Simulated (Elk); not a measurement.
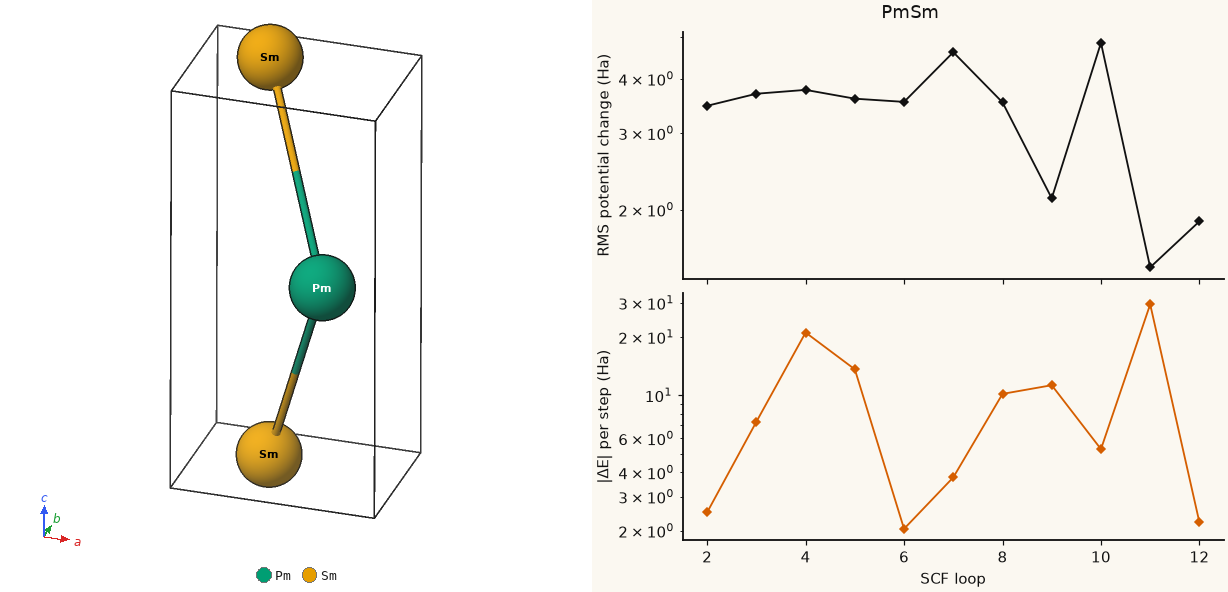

Beside the plot: the structure.

Convergence history. SCF loops of a calculation: RMS potential change, step-to-step change of the total energy. PmSm (P1, 2 atoms in the cell; equal xy, yz and zx shear strains of +4 %); DFT, PBE, all-electron APW+lo, Dirac cores, scalar-relativistic bands (Elk 11.2.3, patched build); R·Gmax 8, smearing of 0.027 eV, 9×9×5 k-mesh, collinear spins. The target for the potential change is 10⁻⁶ Ha, and the program also tests an averaged energy change.

It was still iterating, at step 12, when the time limit ended it. The potential change never comes down: it stays between about 1.5 and 5. The potential change starts near 3 and ends near 1.9 Ha.

The Elk run behind this (2 atoms in its input) was stopped at its time limit after 17 min of wall time on one thread (processor not recorded). Launch command: `OMP_NUM_THREADS=1 elk`.
